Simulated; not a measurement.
System: rocksalt RbBr, space group Fm-3m, 2 atoms in the primitive cell, in a cell relaxed beforehand; cubic a = 6.923 Å. Here equal engineering shears of ±0.5 % are applied in xy, yz and zx, and the atoms are carried along without relaxing. r2SCAN, built-in PAW set, no spin polarisation, no spin-orbit coupling, 6×6×6 k mesh, 500 eV cutoff.

Unstrained, the conduction levels that are followed lie 4.89 eV (Γ), 6.09 eV (X) and 7.22 eV (L) above the valence top at Γ.

How will the band edges respond?

Answer. For each 1 % of strain: 0 meV at Γ, 0 meV at X, +1 meV at L [1−1−1]/[1−11]/[11−1] and −2 meV at L [111]. For the L levels, with εxy half the engineering shear γ, E[111] − E[others] = (8/3) Ξu εxy = (4/3) Ξu γ. The splitting is −2 meV for γ = 1 %, so Ξu = −0.2 eV. The threefold valence top splits at 24 meV for each 1 % of strain; at positive shear the single level lies below the pair.

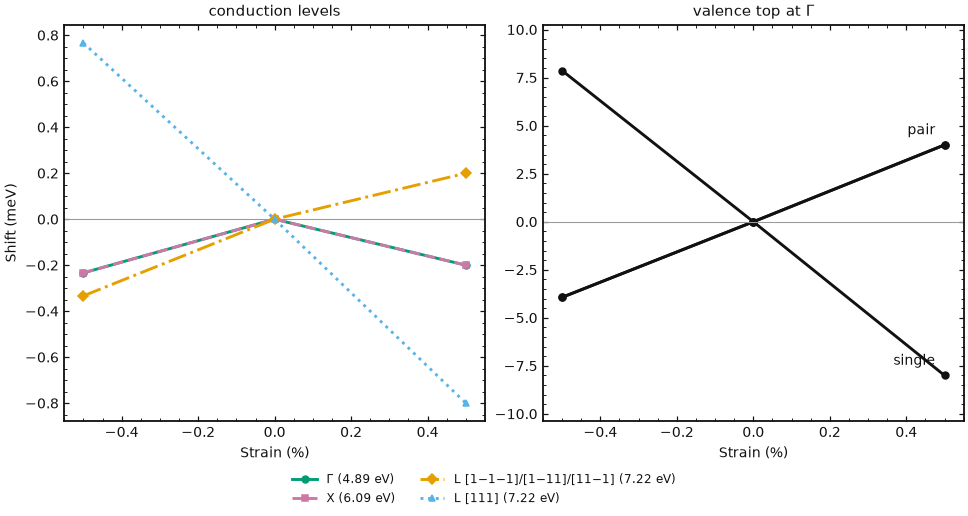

Shifts of the lowest conduction level at the points named, against the centre of the valence top at Γ (unstrained energies in the legend), and the splitting of that top about its centre. Directions are on the cubic axes.

Spin-orbit coupling is left out, which matters for Br. The PAW data sets were made with another functional. LDA, GGA and most meta-GGA functionals understate gaps. Spin-orbit coupling, left out here, splits this threefold top even without strain.

Run times: 3 timed runs behind this (inputs of 2 atoms) needed 4.4 to 12 s of wall time each, on one thread of Arm Neoverse V2. Launch command: `dft run input.yaml --threads 1 --pin off --max-ram 3072MiB --backend cpu --events-out ev --progress --plain --runs-dir out`. The hosts were shared with other jobs. The program was a development build.
